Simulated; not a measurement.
# YB6 (Pm-3m): phonons up a ladder of methods, part 2 of 2

Which level is worth its cost for the vibrations of YB6 (Pm-3m)?

DFT PBEsol, scalar-relativistic, plane waves, PAW (the session's first sound run).

So far. Step 4 (Tight relaxation): The largest force component left is 0.063 meV/Å and the pressure is -0.001 GPa, within the tolerances set. The cell now holds 9.67 Å³/atom.

The database entry behind the starting cell differs from later determinations by our own check (about 0.3 % long, ideal inner coordinate), so it need not match the best structure at ambient conditions.

### 5. Phonons at this level, cutoff 420 eV, level PBEsol, PAW

Phonons at the base level, against which the other rungs are read.

The input, input.yaml:

```yaml
crystal:
  lattice:
    - [4.0755295568, 0.0, 0.0]
    - [0.0, 4.0755295568, 0.0]
    - [0.0, 0.0, 4.0755295568]
  atoms:
    - { symbol: "Y", position: [0.0, 0.0, 0.0] }
    - { symbol: B, position: [0.1987990666, 0.5, 0.5] }
    - { symbol: B, position: [0.5, 0.1987990666, 0.5] }
    - { symbol: B, position: [0.8012009334, 0.5, 0.5] }
    - { symbol: B, position: [0.5, 0.8012009334, 0.5] }
    - { symbol: B, position: [0.5, 0.5, 0.1987990666] }
    - { symbol: B, position: [0.5, 0.5, 0.8012009334] }
kpoints:
  mp_grid: { grid: [12, 12, 12] }
hamiltonian:
  xc: pbesol
scf:
  occupations: { method: methfessel_paxton, width: 0.2 }
output:
  eigenvalues: true
phonons:
  method: dfpt
```

Launch:

```console
$ dft run input.yaml --threads 4 --pin off --max-ram 16384MiB --backend cpu --events-out ev --progress --plain --runs-dir out
```

Numbers of over 12 decimals in the logs are rounded to 6 here.

The log of the run:

```text
zone centre: on kpoints.mp_grid the ground state, and the responses unless they are solved on pairs of k-points, stand on 343 of the mesh's 1728 k-points, reduced under 4 symmetry operations, with k and −k counted as one. Each operation leaves every solved displacement unchanged or reverses it
[...]
Crystal: 7 atoms, lattice volume = 67.694 Å³
Basis set: ecut = 420 eV, 1357 PW (Γ), exchange–correlation on 60×60×60 points (8 copies of the dense FFT grid, shifted against one another)
Bands: 22, of which v1, the nominal top of the filled ones, is band 15 counted from 1 (14 counted from 0)
Symmetry: 48 space group operations
k-points: 343 of 1728 (irreducible under 4 space group operations, time reversal used)
[...]
SCF iter   1: F=—  HF=-4713.901770 eV  |F-HF|=—  |Δ(HF+E_count)|=         —  Δρ=5.21e-3  dr2=4.21e-2  ethr=1.77e-3  ⟨swp⟩=5.6  Hψ=37108  notcnv=0
[...]
SCF iter   8: F=-4713.889623 eV  HF=-4713.889623 eV  |F-HF|=3.64e-12  |Δ(HF+E_count)|=  7.28e-12  S|Δr|=    0.00e0  Δρ=1.39e-7  dr2=7.77e-12  ethr=1.00e-12  ⟨swp⟩=9.1  Hψ=44494  notcnv=0
SCF 1 converged in 8 iterations: F = -4713.889623 eV  dr2 = 7.77e-12
[...]
DFPT response loops at Γ: preconditioner auto → Kerker (q_TF=auto, 2.369 Å⁻¹) (partly filled bands, converged f_vac=0.000); β = 1.00, the filter's whole step (`scf.mixing.beta` (0.50) is not read by the response loops under this deck's `scf.mixing.preconditioner`; to damp them name `kerker` or `kerker_dos`, under which they read `scf.mixing.beta`, and type it under 1.00, their step now; both keys bind the ground state too); Broyden in place of MSR1
SCF converged after 8 iterations
[...]
Free energy (F): -4713.889623 eV
[...]
Internal energy: -4713.888836 eV  (E = F + TS)
E sigma→0 (E₀):  -4713.889426 eV
Entropy (-TS):   -0.000787 eV (-0.112 meV/atom)
Fermi energy:    11.669383 eV
[...]
--- Band table (eV; the first three rows and the last of 343) ---
  k-point 0: bands = [... 11 lower, 9.6263, 9.6263, 9.6263, 12.6374, 12.6374, 12.7188, 12.7188, 12.7188, ... 3 higher]
  k-point 1: bands = [... 11 lower, 9.4111, 9.4111, 9.6606, 11.7299, 12.7029, 12.9970, 12.9970, 13.6706, ... 3 higher]
  k-point 2: bands = [... 11 lower, 8.9447, 8.9447, 9.7596, 10.8621, 12.8918, 13.4703, 13.4703, 14.3151, ... 3 higher]
  k-point 342: bands = [... 11 lower, 9.0716, 9.0716, 9.0716, 14.2706, 14.5011, 14.5011, 14.8192, 14.8192, ... 3 higher]
--- Phonons (Γ-DFPT): 3 representative perturbations + reference, on 343 of 1728 k-points (Σ response iterations 9) ---
  k mesh reduced under 4 symmetry operations, with k and −k counted as one. Each operation leaves every solved displacement unchanged or reverses it
  ASR residual: 1.976e-5 → 0.000e0 eV/Å²; symmetrization residual: 4.862e-7 eV/Å²
  ASR residual per site (eV/Å²): 8.47e-6 1.98e-5 1.98e-5 1.98e-5 1.98e-5 1.98e-5 1.98e-5
  Γ frequencies (cm⁻¹): 0.00 0.00 0.00 106.35 106.35 106.35 520.92 520.92 520.92 544.84 544.84 544.84 721.49 721.49 721.49 881.64 881.64 881.64 1207.51 1207.51 1363.57
  non-analytic LO–TO correction: not included (Born effective charges unavailable; polar crystals: no LO–TO splitting at Γ)
```

Run time: 47 s. Hardware: 4 threads of Arm Neoverse V1, shared host; peak memory 1.9 GiB.

Reading the cycles: dr2 is the Hartree energy of the density residual (eV), the measure of convergence; HF is the Harris–Foulkes estimate of the energy, which meets the free energy F at convergence.

Numbers from this step:

```yaml
sum_rule_residual_before_enforcement: 1.98e-5 eV/Å²
point_group: m-3m
highest_optical_mode_at_the_zone_centre_no_lo_to_term: 1364 cm⁻¹
lowest_optical_zone_centre_mode: 106.3 cm⁻¹
```

Patterns of degenerate modes are one choice out of their space. The modes at Γ (shares of kinetic energy by element, %):

```csv
mode,frequency (cm⁻¹),symmetry,Y %,B %
1,0.0,acoustic,58,42
2,0.0,acoustic,58,42
3,0.0,acoustic,58,42
4,106.3,T1u,42,58
5,106.3,T1u,42,58
6,106.3,T1u,42,58
7,520.9,T2u,0,100
8,520.9,T2u,0,100
9,520.9,T2u,0,100
10,544.8,T1g,0,100
11,544.8,T1g,0,100
12,544.8,T1g,0,100
13,721.5,T2g,0,100
14,721.5,T2g,0,100
15,721.5,T2g,0,100
16,881.6,T1u,0,100
17,881.6,T1u,0,100
18,881.6,T1u,0,100
19,1207.5,Eg,0,100
20,1207.5,Eg,0,100
21,1363.6,A1g,0,100
```

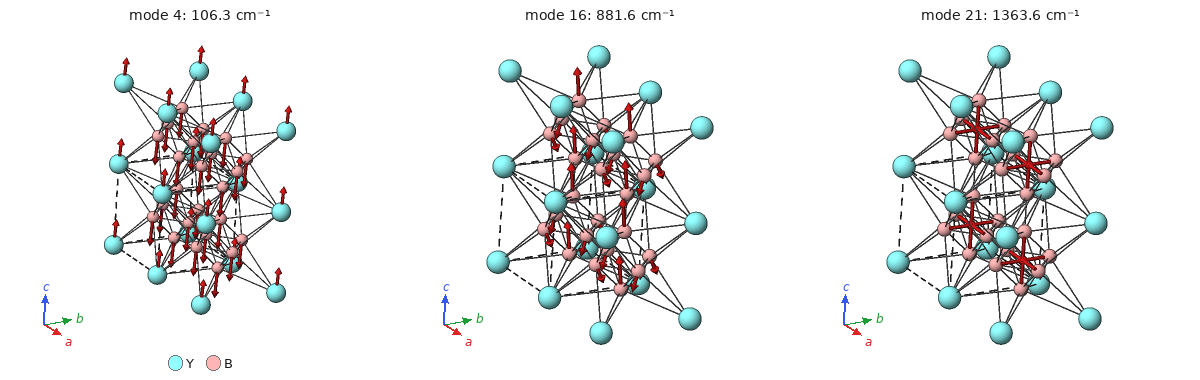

Displacement patterns of modes 4, 16 and 21 at Γ; arrows are exaggerated. 2×1×2 cells are drawn. Some periodic images of atoms are drawn too.

Acoustic zeros apart, the lowest mode solved is real, 106 cm⁻¹.

### 6. Relaxation at the next level, cutoff 420 eV, level LDA, PAW

LDA is the simplest rung. It overbinds, so a smaller cell is to be expected. The cell is relaxed at this level first, starting from the base cell; the level goes from PBEsol, PAW to LDA, PAW.

This step: DFT LDA, scalar-relativistic, plane waves, PAW.

Changes to input.yaml since step 5:

```diff
@@ -16,3 +16,3 @@
 hamiltonian:
-  xc: pbesol
+  xc: lda
 scf:
@@ -20,4 +20,9 @@
 output:
+  forces: true
+  stress: true
   eigenvalues: true
-phonons:
-  method: dfpt
+relax:
+  adjacent_minimum: "off"
+  f_tol: 0.001
+  max_steps: 60
+  cell: { stress_tol: 0.01 }
```

The log of the run:

```text
[...]
Crystal: 7 atoms, lattice volume = 67.694 Å³
Basis set: ecut = 420 eV, 1357 PW (Γ)
Bands: 22, of which v1, the nominal top of the filled ones, is band 15 counted from 1 (14 counted from 0)
Symmetry: 48 space group operations
[...]
k-points: 84 of 1728
[...]
cell:  # Å, volume = 65.9793 Å³
    - [4.040817, 0, 0]
    - [0, 4.040817, 0]
    - [0, 0, 4.040817]
  atoms:
    - { symbol: Y, position: [0, 0, 0] }
    - { symbol: B, position: [0.198998, 0.5, 0.5] }
    - { symbol: B, position: [0.5, 0.198998, 0.5] }
    - { symbol: B, position: [0.801002, 0.5, 0.5] }
    - { symbol: B, position: [0.5, 0.801002, 0.5] }
    - { symbol: B, position: [0.5, 0.5, 0.198998] }
    - { symbol: B, position: [0.5, 0.5, 0.801002] }
[key lines of the parts left out:]
SCF converged after 4 iterations
Free energy (F): -4647.074228 eV
Fermi energy:    11.831033 eV
P = ⅓ Tr σ = -0.0014 GPa (-0.014 kbar)
```

Elapsed: 14 s, on 4 threads; peak memory 0.44 GiB.

The steps of the relaxation:

```csv
step,energy less that of the first step (eV),largest force component (eV/Å),pressure (GPa),volume (Å³)
1,0.0000,0.1545,-4.66,67.69
2,-0.0234,0.1726,-1.74,66.58
3,-0.0286,0.0386,0.02,65.98
4,-0.0286,0.0026,0.01,66.00
5,-0.0286,0.0000,0.00,66.00
6*,-0.0258,0.0008,-0.05,66.00
7,-0.0258,0.0002,0.00,65.98
8*,-0.0258,0.0002,0.00,65.98
```

Relaxation steps marked * repeat the geometry before them on a plane-wave basis chosen anew for their cell, so energy and pressure can jump there.

The run keeps the 48 symmetry operations that it works with, so distortions that break them were not tested.

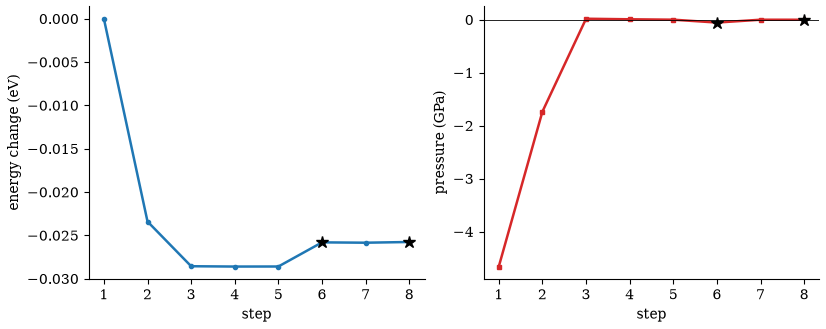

Energy and pressure along the relaxation. Stars mark steps on a basis chosen anew.

```csv
"conventional cell, symmetrised",before,after,change
a (Å),4.076,4.041,-0.9 %
b (Å),4.076,4.041,-0.9 %
c (Å),4.076,4.041,-0.9 %
volume (Å³/atom),9.67,9.43,-2.5 %
```

The relaxed structure:

```cif
data_structure
_symmetry_space_group_name_H-M 'P 1'
_symmetry_Int_Tables_number 1
_cell_length_a 4.0408
_cell_length_b 4.0408
_cell_length_c 4.0408
_cell_angle_alpha 90.000
_cell_angle_beta 90.000
_cell_angle_gamma 90.000
_cell_volume 65.98
loop_
_atom_site_label
_atom_site_type_symbol
_atom_site_fract_x
_atom_site_fract_y
_atom_site_fract_z
_atom_site_occupancy
Y1 Y 0.00000 0.00000 0.00000 1
B2 B 0.19900 0.50000 0.50000 1
B3 B 0.50000 0.19900 0.50000 1
B4 B 0.80100 0.50000 0.50000 1
B5 B 0.50000 0.80100 0.50000 1
B6 B 0.50000 0.50000 0.19900 1
B7 B 0.50000 0.50000 0.80100 1
```

This step gave:

- pressure: -0.001412 GPa
- volume per atom: 9.426 Å³

The volume is 9.43 Å³/atom, -2.5 % against the base level.

The cell shrank by 2.5 % in volume.

### 7. Phonons at this level, cutoff 420 eV, level LDA, PAW

Phonons at this level's own cell.

The input, input.yaml:

```yaml
crystal:
  lattice:
    - [4.0408165958, 0.0, 0.0]
    - [0.0, 4.0408165958, 0.0]
    - [0.0, 0.0, 4.0408165958]
  atoms:
    - { symbol: "Y", position: [0.0, 0.0, 0.0] }
    - { symbol: B, position: [0.1989982955, 0.5, 0.5] }
    - { symbol: B, position: [0.5, 0.1989982955, 0.5] }
    - { symbol: B, position: [0.8010017045, 0.5, 0.5] }
    - { symbol: B, position: [0.5, 0.8010017045, 0.5] }
    - { symbol: B, position: [0.5, 0.5, 0.1989982955] }
    - { symbol: B, position: [0.5, 0.5, 0.8010017045] }
kpoints:
  mp_grid: { grid: [12, 12, 12] }
hamiltonian:
  xc: lda
scf:
  occupations: { method: methfessel_paxton, width: 0.2 }
output:
  eigenvalues: true
phonons:
  method: dfpt
```

The log of the run:

```text
[...]
Crystal: 7 atoms, lattice volume = 65.979 Å³
Basis set: ecut = 420 eV, 1309 PW (Γ), exchange–correlation on 60×60×60 points (8 copies of the dense FFT grid, shifted against one another)
Bands: 22, of which v1, the nominal top of the filled ones, is band 15 counted from 1 (14 counted from 0)
Symmetry: 48 space group operations
k-points: 343 of 1728 (irreducible under 4 space group operations, time reversal used)
[...]
k-point 2: bands = [... 11 lower, 9.0518, 9.0518, 9.8697, 11.0159, 13.0889, 13.6634, 13.6634, 14.5072, ... 3 higher]
  k-point 342: bands = [... 11 lower, 9.1784, 9.1784, 9.1784, 14.5268, 14.7101, 14.7101, 15.0769, 15.0769, ... 3 higher]
[...]
ASR residual: 7.271e-5 → 0.000e0 eV/Å²; symmetrization residual: 1.135e-6 eV/Å²
  ASR residual per site (eV/Å²): 7.27e-5 1.17e-5 1.17e-5 1.17e-5 1.17e-5 1.17e-5 1.17e-5
[...]
[key lines of the parts left out:]
SCF converged after 8 iterations
Free energy (F): -4647.074229 eV
Fermi energy:    11.831034 eV
```

Elapsed: 45 s, on 4 threads; peak memory 1.9 GiB; 2.8 min of CPU time.

The highest optical mode at the zone centre (no LO-TO term) is 1388.5 cm⁻¹, +25.0 cm⁻¹ against the base run, at a volume -2.5 % from the base. Acoustic zeros apart, the lowest mode solved is real, 113 cm⁻¹.

### 8. Relaxation at the next level, cutoff 500 eV, level r2SCAN, PAW

The meta-GGA r2SCAN uses the kinetic energy density and often gives cells nearer experiment than a GGA. The cell is relaxed at this level first, starting from the base cell; the level goes from PBEsol, PAW to r2SCAN, PAW, with a cutoff of 500 eV.

This step: DFT r2SCAN, scalar-relativistic, plane waves, PAW.

The input, input.yaml:

```yaml
crystal:
  lattice:
    - [4.0755295568, 0.0, 0.0]
    - [0.0, 4.0755295568, 0.0]
    - [0.0, 0.0, 4.0755295568]
  atoms:
    - { symbol: "Y", position: [0.0, 0.0, 0.0] }
    - { symbol: B, position: [0.1987990666, 0.5, 0.5] }
    - { symbol: B, position: [0.5, 0.1987990666, 0.5] }
    - { symbol: B, position: [0.8012009334, 0.5, 0.5] }
    - { symbol: B, position: [0.5, 0.8012009334, 0.5] }
    - { symbol: B, position: [0.5, 0.5, 0.1987990666] }
    - { symbol: B, position: [0.5, 0.5, 0.8012009334] }
kpoints:
  mp_grid: { grid: [12, 12, 12] }
hamiltonian:
  xc: r2scan
scf:
  occupations: { method: methfessel_paxton, width: 0.2 }
output:
  forces: true
  stress: true
  eigenvalues: true
relax:
  adjacent_minimum: "off"
  f_tol: 0.001
  max_steps: 60
  cell: { stress_tol: 0.01 }
```

The log of the run:

```text
[...]
Crystal: 7 atoms, lattice volume = 67.694 Å³
Basis set: ecut = 500 eV, 1743 PW (Γ), exchange–correlation on 120×120×120 points (64 copies of the dense FFT grid, shifted against one another)
Bands: 22, of which v1, the nominal top of the filled ones, is band 15 counted from 1 (14 counted from 0)
Symmetry: 48 space group operations
[...]
k-points: 84 of 1728
[...]
cell:  # Å, volume = 68.3790 Å³
    - [4.089224, 0, 0]
    - [0, 4.089224, 0]
    - [0, 0, 4.089224]
  atoms:
    - { symbol: Y, position: [0, 0, 0] }
    - { symbol: B, position: [0.198932, 0.5, 0.5] }
    - { symbol: B, position: [0.5, 0.198932, 0.5] }
    - { symbol: B, position: [0.801068, 0.5, 0.5] }
    - { symbol: B, position: [0.5, 0.801068, 0.5] }
    - { symbol: B, position: [0.5, 0.5, 0.198932] }
    - { symbol: B, position: [0.5, 0.5, 0.801068] }
[key lines of the parts left out:]
SCF converged after 5 iterations
Free energy (F): -4802.311642 eV
Fermi energy:    11.857643 eV
P = ⅓ Tr σ = 0.0013 GPa (0.013 kbar)
```

Elapsed: 21 s, on 4 threads; peak memory 0.58 GiB.

The steps of the relaxation:

```csv
step,energy less that of the first step (eV),largest force component (eV/Å),pressure (GPa),volume (Å³)
1,0.0000,0.0023,1.83,67.69
2,-0.0034,0.0357,0.59,68.17
3,-0.0038,0.0175,0.04,68.37
4,-0.0038,0.0040,0.00,68.38
5,-0.0038,0.0001,0.00,68.38
6*,-0.0039,0.0001,0.00,68.38
```

Relaxation steps marked * repeat the geometry before them on a plane-wave basis chosen anew for their cell, so energy and pressure can jump there.

The run keeps the 48 symmetry operations that it works with, so distortions that break them were not tested.

```csv
"conventional cell, symmetrised",before,after,change
a (Å),4.076,4.089,+0.3 %
b (Å),4.076,4.089,+0.3 %
c (Å),4.076,4.089,+0.3 %
volume (Å³/atom),9.67,9.77,+1.0 %
```

The relaxed structure:

```cif
data_structure
_symmetry_space_group_name_H-M 'P 1'
_symmetry_Int_Tables_number 1
_cell_length_a 4.0892
_cell_length_b 4.0892
_cell_length_c 4.0892
_cell_angle_alpha 90.000
_cell_angle_beta 90.000
_cell_angle_gamma 90.000
_cell_volume 68.38
loop_
_atom_site_label
_atom_site_type_symbol
_atom_site_fract_x
_atom_site_fract_y
_atom_site_fract_z
_atom_site_occupancy
Y1 Y 0.00000 0.00000 0.00000 1
B2 B 0.19893 0.50000 0.50000 1
B3 B 0.50000 0.19893 0.50000 1
B4 B 0.80107 0.50000 0.50000 1
B5 B 0.50000 0.80107 0.50000 1
B6 B 0.50000 0.50000 0.19893 1
B7 B 0.50000 0.50000 0.80107 1
```

This step gave:

```
pressure        : 0.001311 GPa
volume per atom : 9.768 Å³
```

The volume is 9.77 Å³/atom, +1.0 % against the base level.

The cell grew by 1.0 % in volume.

### 9. Phonons at this level, cutoff 500 eV, level r2SCAN, PAW

Phonons at this level's own cell.

The input, input.yaml:

```yaml
crystal:
  lattice:
    - [4.089224018, 0.0, 0.0]
    - [0.0, 4.089224018, 0.0]
    - [0.0, 0.0, 4.089224018]
  atoms:
    - { symbol: "Y", position: [0.0, 0.0, 0.0] }
    - { symbol: B, position: [0.1989322433, 0.5, 0.5] }
    - { symbol: B, position: [0.5, 0.1989322433, 0.5] }
    - { symbol: B, position: [0.8010677567, 0.5, 0.5] }
    - { symbol: B, position: [0.5, 0.8010677567, 0.5] }
    - { symbol: B, position: [0.5, 0.5, 0.1989322433] }
    - { symbol: B, position: [0.5, 0.5, 0.8010677567] }
kpoints:
  mp_grid: { grid: [12, 12, 12] }
hamiltonian:
  xc: r2scan
scf:
  occupations: { method: methfessel_paxton, width: 0.2 }
output:
  eigenvalues: true
phonons:
  method: dfpt
```

The log of the run:

```text
[...]
Crystal: 7 atoms, lattice volume = 68.379 Å³
Basis set: ecut = 500 eV, 1743 PW (Γ), exchange–correlation on 150×150×150 points (125 copies of the dense FFT grid, shifted against one another)
Bands: 22, of which v1, the nominal top of the filled ones, is band 15 counted from 1 (14 counted from 0)
Symmetry: 48 space group operations
k-points: 518 of 1728 (irreducible under 2 space group operations, time reversal used)
[...]
k-point 2: bands = [... 11 lower, 8.9075, 8.9075, 9.7772, 11.0047, 13.1295, 13.6530, 13.6530, 14.6011, ... 3 higher]
  k-point 517: bands = [... 11 lower, 9.0196, 9.0196, 9.0196, 14.6590, 14.6590, 14.9103, 15.0635, 15.0635, ... 3 higher]
[...]
ASR residual: 5.002e-4 → 0.000e0 eV/Å²; symmetrization residual: 2.468e-6 eV/Å²
  ASR residual per site (eV/Å²): 2.94e-5 5.00e-4 5.00e-4 5.00e-4 5.00e-4 5.00e-4 5.00e-4
[...]
[key lines of the parts left out:]
SCF converged after 10 iterations
Free energy (F): -4802.311647 eV
Fermi energy:    11.857642 eV
```

Wall time 3.7 min (4 threads); peak memory 3.6 GiB; 15 min of CPU time.

The highest optical mode at the zone centre (no LO-TO term) is 1345.8 cm⁻¹, -17.8 cm⁻¹ against the base run, at a volume +1.0 % from the base. Acoustic zeros apart, the lowest mode solved is real, 117 cm⁻¹.

### 10. The series together

Times are for 4 threads of Arm Neoverse V1, shared host. Results by setting:

```csv
no.,level,highest optical mode at the zone centre (no LO-TO term) (cm⁻¹),volume per atom (Å³),lowest optical zone-centre mode (cm⁻¹),time,memory (GiB)
1,"PBEsol, PAW",1364,9.671,106.3,47 s,1.9
2,"LDA, PAW",1389,9.426,112.7,45 s,1.9
3,"r2SCAN, PAW",1346,9.768,117.1,3.7 min,3.6
```

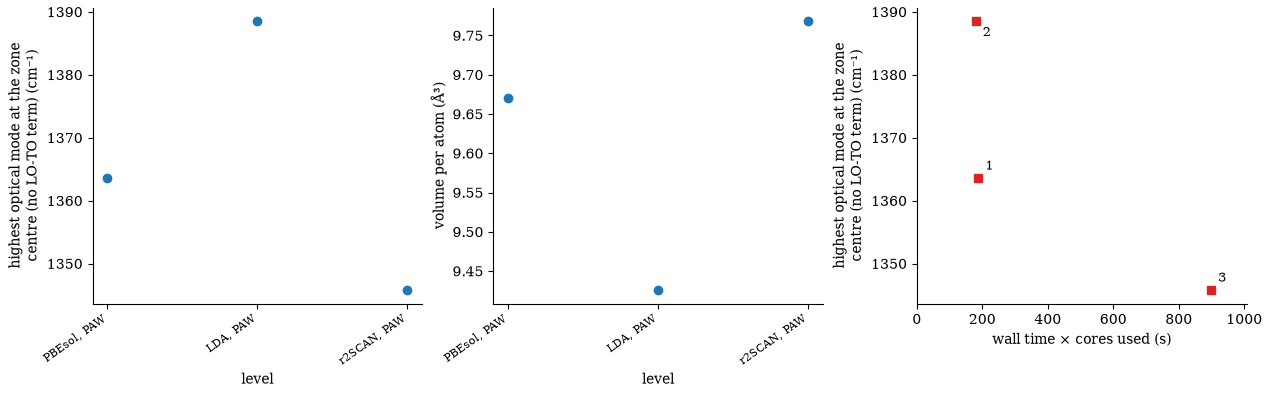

The series as plots; the last panel sets the first result against cost, with the runs numbered as in the table.

### 11. The ladder

All rungs together, with their cost.

Cost is the CPU time of the rung's last relaxation and its phonon run. Ladder, by row:

```csv
level,volume (Å³/atom),gap on mesh (eV),highest optical mode at Γ (cm⁻¹),"lowest solved mode, acoustic zeros apart (cm⁻¹)",highest frequency (cm⁻¹),zero-point energy (eV/cell),mean ε∞,core-minutes
"PBEsol, PAW",9.671,0,1364,106.3,–,–,–,3.5
"LDA, PAW",9.426,0,1388,112.7,–,–,–,3.7
"r2SCAN, PAW",9.768,0,1346,117.1,–,–,–,16.1
```

### 12. Results

```yaml
highest_optical_mode_at_the_zone_centre_no_lo_to_term_pbesol_paw: 1364 cm⁻¹
highest_optical_mode_at_the_zone_centre_no_lo_to_term_lda_paw: 1389 cm⁻¹
highest_optical_mode_at_the_zone_centre_no_lo_to_term_r2scan_paw: 1346 cm⁻¹
```

By the CPU time of the phonon run, the cheapest rung within 2 % of the dearest one (r2SCAN, PAW, 1346 cm⁻¹) in this frequency is PBEsol, PAW (1364 cm⁻¹). Cost alone does not say which rung is right; that takes a measurement or a higher method. Across the rungs the highest optical mode at the zone centre (no LO-TO term) spans 1346 cm⁻¹ (r2SCAN, PAW) to 1389 cm⁻¹ (LDA, PAW), a spread of 3.1 % of the base value, while the cell spans 9.43 (LDA, PAW) to 9.77 Å³/atom (r2SCAN, PAW). Rung by rung, a larger cell goes with a softer mode, which suggests that volume drives much of the spread. The phonon runs cost from 2.8 min (LDA, PAW) to 15 min (r2SCAN, PAW) of CPU time. The lowest optical mode at Γ spans 106 cm⁻¹ (PBEsol, PAW) to 117 cm⁻¹ (r2SCAN, PAW). With no gap, or one that is small against the smearing, the frequencies hang on the k mesh and the smearing, most of all near Kohn anomalies. The phonon runs are without spin polarisation, although the cell has an odd electron count. These are harmonic frequencies at zero temperature: anharmonic shifts, linewidths and thermal expansion are left out.

[Logs are printed without paths, hosts, clocks, repeated set-up lines and the standing remarks that a program may print on its own settings, such as how far it seeks lower states.]

[Hosts, paths, dates, database ids (printed as entryN), source tags and the programs' standing remarks are cut or masked in the printed files.]
